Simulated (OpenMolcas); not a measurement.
# Run report: Ce³⁺, multiconfigurational calculation

- system: Ce³⁺, among 12 point charges of −1 e at 2.47 Å, cuboctahedron (Oh), whose field is part of the energies.
- method: state-averaged CASSCF, active space 1 electron in the shell 4f, basis ANO-RCC-VDZP, DKH2 scalar Hamiltonian, spin-orbit coupling by RASSI with atomic mean-field integrals (OpenMolcas)

**Input file**
```
&GATEWAY
Coord
1

Ce 0.0 0.0 0.0
Basis=ANO-RCC-VDZP
Group=XYZ
NoMove
AngMom=0.0 0.0 0.0
AMFI
XField
6 Angstrom 0
1.746554 1.746554 0.000000 -1.000000
1.746554 -1.746554 0.000000 -1.000000
0.000000 1.746554 1.746554 -1.000000
0.000000 1.746554 -1.746554 -1.000000
1.746554 0.000000 1.746554 -1.000000
1.746554 0.000000 -1.746554 -1.000000
&SEWARD
&RASSCF
FileOrb=start.orb
Symmetry=2
Spin=2
nActEl=1 0 0
Inactive=15 12
Ras2=0 7
CIRoot=7 7 1
SDav=7
CIMx=300
Iter=120 100
PrWF=0.3
OrbListing=Nothing
MaxOrb=0
>>> COPY $Project.JobIph JOB001
&RASSI
NrOfJobIphs=1 7
1 2 3 4 5 6 7
IphNames
JOB001
EJob
SpinOrbit
DIPRint=1.0
SOCoupling=1000.0
Subsets=2
Property=9
'ANGMOM' 1 'ANGMOM' 2 'ANGMOM' 3 'MLTPL  1' 1 'MLTPL  1' 2 'MLTPL  1' 3
'AMFI' 1 'AMFI' 2 'AMFI' 3
SOProperty=3
'ANGMOM' 1 'ANGMOM' 2 'ANGMOM' 3
```

The file start.orb holds starting orbitals from an earlier step. A driver script formed the levels outside the program, from RASSI's spin-orbit matrix and the active-space energies, averaged over the components of each term or state.

**The program's output (extracts)**
```
--- SEWARD ---
Basis set label: CE.ANO-RCC...7S6P4D2F1G.

      Electronic valence basis set:
      ------------------
      Associated Effective Charge  58.000000 au
      Associated Actual Charge     58.000000 au
      Nuclear Model: Point charge

      Shell  nPrim  nBasis  Cartesian Spherical Contaminant
         s      25       7        X
         p      22       6        X
         d      15       4                 X
         f      11       2                 X
         g       4       1                 X
                  Relativistic Douglas-Kroll-Hess integrals:
                    - DKH order of Hamiltonian: 2
                    - DKH order of Properties : 0
                  Atomic mean-field integrals
--- RASSCF ---
Wave function specifications:
      -----------------------------

      Number of closed shell electrons          54
      Number of electrons in active shells       1
      Max number of holes in RAS1 space          0
      Max nr of electrons in RAS3 space          0
      Number of inactive orbitals               27
      Number of active orbitals                  7
      Number of secondary orbitals              34
      Spin quantum number                      0.5
      State symmetry                             2
Orbital specifications:
      -----------------------

      Symmetry species                           1   2
                                                ag  au
      Frozen orbitals                            0   0
      Inactive orbitals                         15  12
      Active orbitals                            0   7
      RAS1 orbitals                              0   0
      RAS2 orbitals                              0   7
      RAS3 orbitals                              0   0
      Secondary orbitals                        21  13
      Deleted orbitals                           0   0
      Number of basis functions                 36  32
      Number of CSFs                             7
      Number of root(s) required                 7
      Iter CI   SX   CI       RASSCF       Energy    max ROT     max BLB   max BLB  Level Ln srch  Step   QN
          iter iter root      energy       change     param      element    value   shift minimum  type update
 Nr of preliminary CI iterations:   1
      Total energies have been shifted. Add                -8000.00 au
        1   1    7    0  -859.74155163    0.00E+00  -6.02E-02   11  24 2 -9.69E-02*  0.59   0.00    SX    NO
        2   1    8    0  -859.76078159   -1.92E-02*  5.92E-03   12  25 1  2.43E-02*  0.68   0.00    SX    NO
        3   1    7    0  -859.76190079   -1.12E-03*  2.97E-03   11  21 2  1.10E-02*  0.68   0.00    SX    NO
        4   1    7    0  -859.76206449   -1.64E-04*  1.38E-03   11  21 2  5.00E-03*  0.68   0.00    SX    NO
        5   1    6    0  -859.76209912   -3.46E-05*  1.29E-03   11  21 2  2.42E-03*  0.68   1.93    LS   YES
        6   1    5    0  -859.76210964   -1.05E-05*  1.14E-04   10  23 1 -5.31E-04*  0.68   1.00    QN   YES
        7   1    5    0  -859.76211022   -5.73E-07*  5.65E-05   11  24 2  2.10E-04*  0.68   1.49    LS   YES
        8   1    4    0  -859.76211029   -7.04E-08*  2.34E-05   12  25 1  1.10E-04*  0.68   1.00    QN   YES
        9   1    4    0  -859.76211031   -2.06E-08* -2.03E-05   12  16 2 -4.57E-05   0.68   1.29    QN   YES
       10   1    4    0  -859.76211031   -4.42E-09   9.55E-06   12  16 2 -1.66E-05   0.68   1.35    QN   YES
      Convergence after 10 iterations
       11   1    4    0  -859.76211031   -7.33E-10   9.55E-06   12  25 2 -4.52E-06   0.68   1.35    QN   YES
      Natural orbitals and occupation numbers for root  1
      sym 2:   0.000000   0.000000   0.000000  -0.000000   1.000000   0.000000  -0.000000
      Natural orbitals and occupation numbers for root  2
      sym 2:   0.000000   0.000000   1.000000  -0.000000  -0.000000   0.000000  -0.000000
      Natural orbitals and occupation numbers for root  3
      sym 2:   0.000000  -0.000000   0.000000   1.000000  -0.000000   0.000000   0.000000
::    RASSCF root number  1 Total energy:  -8859.76299759
::    RASSCF root number  2 Total energy:  -8859.76299759
::    RASSCF root number  3 Total energy:  -8859.76299759
::    RASSCF root number  4 Total energy:  -8859.76166787
::    RASSCF root number  5 Total energy:  -8859.76137052
::    RASSCF root number  6 Total energy:  -8859.76137052
::    RASSCF root number  7 Total energy:  -8859.76137052
--- RASSI ---
SPIN-FREE ENERGIES:
  (Shifted by EMIN (a.u.) =      -8859.7629975869)

 SF State       Relative EMIN(au)   Rel lowest level(eV)    D:o, cm**(-1)      L_eff

     1             0.0000000000        0.0000000000              0.0000         3.0
     2             0.0000000000        0.0000000000              0.0000         3.0
     3             0.0000000000        0.0000000000              0.0000         3.0
     4             0.0013297182        0.0361834750            291.8394         3.0
     5             0.0016270639        0.0442746632            357.0992         3.0
     6             0.0016270639        0.0442746632            357.0992         3.0
     7             0.0016270639        0.0442746632            357.0992         3.0
     Dipole printing threshold changed to   1.00000000E+00
Eigenvalues of complex Hamiltonian:
   -----------------------------------
  (Shifted by EMIN (a.u.) =      -8859.7629975869)

 SO State       Relative EMIN(au)   Rel lowest level(eV)    D:o, cm**(-1)     J-value

     1            -0.0057771633        0.0000000008              0.0000         2.5
     2            -0.0057771633        0.0000000008              0.0000         2.5
     3            -0.0057771633        0.0000000000              0.0000         1.4
     4            -0.0057771633        0.0000000000              0.0000         1.4
     5            -0.0048309954        0.0257465413            207.6599         2.0
     6            -0.0048309954        0.0257465413            207.6599         2.0
     7             0.0047145565        0.2854942392           2302.6663         2.8
     8             0.0047145565        0.2854942392           2302.6663         2.8
     9             0.0058393538        0.3161015332           2549.5308         2.5
    10             0.0058393538        0.3161015332           2549.5308         2.5
    11             0.0058393538        0.3161015341           2549.5308         3.1
    12             0.0058393538        0.3161015341           2549.5308         3.1
    13             0.0062029678        0.3259959742           2629.3349         2.8
    14             0.0062029678        0.3259959742           2629.3349         2.8
Weights of the five most important spin-orbit-free states for each spin-orbit state.

 SO State  Total energy (au)           Spin-free states, spin, and weights
 -------------------------------------------------------------------------------------------------------
    1        -0.005777       3 0.5  0.4684    5 0.5  0.1555    2 0.5  0.1432    7 0.5  0.1381    1 0.5  0.0940
    2        -0.005777       3 0.5  0.4682    5 0.5  0.1551    2 0.5  0.1445    7 0.5  0.1385    1 0.5  0.0929
    3        -0.005777       1 0.5  0.3773    2 0.5  0.3261    6 0.5  0.1954    7 0.5  0.0578    5 0.5  0.0412
    4        -0.005777       1 0.5  0.3765    2 0.5  0.3270    6 0.5  0.1955    7 0.5  0.0582    5 0.5  0.0407
    5        -0.004831       4 0.5  0.4417    6 0.5  0.1861    7 0.5  0.1861    5 0.5  0.1861    1 0.5  0.0000
    6        -0.004831       4 0.5  0.4417    6 0.5  0.1861    7 0.5  0.1861    5 0.5  0.1861    1 0.5  0.0000
    7         0.004715       1 0.5  0.3333    2 0.5  0.3333    3 0.5  0.3333    7 0.5  0.0000    5 0.5  0.0000
    8         0.004715       1 0.5  0.3333    2 0.5  0.3333    3 0.5  0.3333    7 0.5  0.0000    5 0.5  0.0000
    9         0.005839       5 0.5  0.3699    7 0.5  0.3342    3 0.5  0.1956    2 0.5  0.0591    1 0.5  0.0397
   10         0.005839       5 0.5  0.3699    7 0.5  0.3342    3 0.5  0.1956    2 0.5  0.0591    1 0.5  0.0397
   11         0.005839       6 0.5  0.4689    1 0.5  0.1565    2 0.5  0.1372    7 0.5  0.1362    5 0.5  0.1005
   12         0.005839       6 0.5  0.4689    1 0.5  0.1565    2 0.5  0.1372    7 0.5  0.1362    5 0.5  0.1005
```

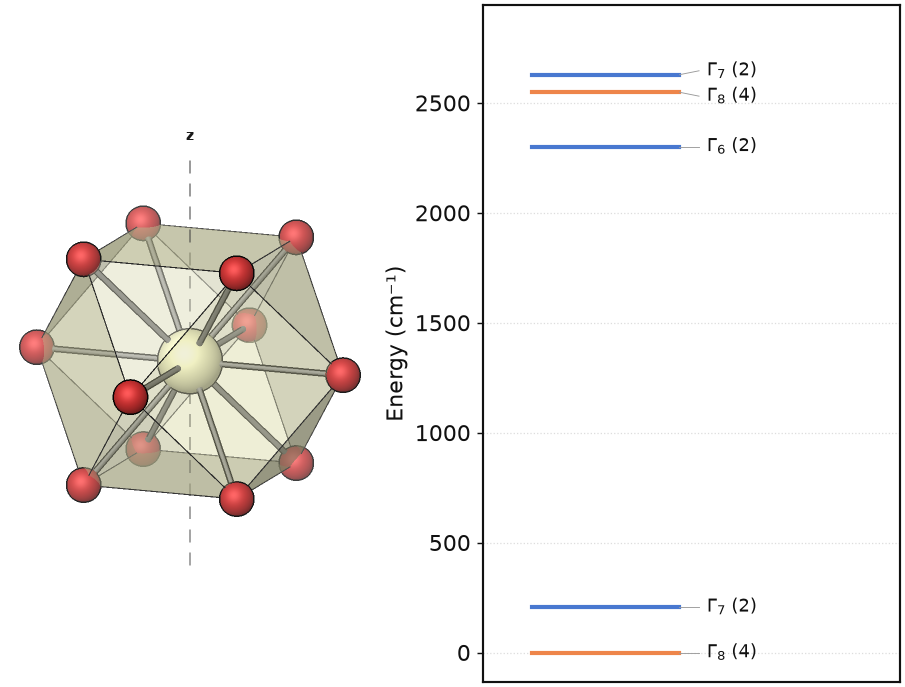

Fig. 1: Ce³⁺ (4f) among 12 point charges of −1 e at 2.47 Å, arranged as: cuboctahedron (Oh), with its levels. Labels give the representation in O, Td, D4 or D3 as the site allows (double group for half-integer spin) where it could be assigned and, in brackets, the degeneracy; spin-free states, where drawn, share the zero of the spin-orbit levels. The ground level is Γ₈, 4-fold degenerate, 100 % from states of spin multiplicity 2, effective J = 2.51, with |mJ| = 1/2 the largest share (50 %). The next level lies at 208 cm⁻¹ (Γ₇). The lowest J multiplet spreads over 208 cm⁻¹.

**Results in brief**

```tsv
quantity	value
outcome	converged
energy of the lowest spin-free term	−8859.76300 hartree
energy of the lowest spin-orbit level	−8859.76877 hartree
largest spread among components of a term	0.0 cm⁻¹
hardware	1 CPU thread, shared host
wall time	1.9 s
```

**Notes**

Limits: point charges have no covalency.
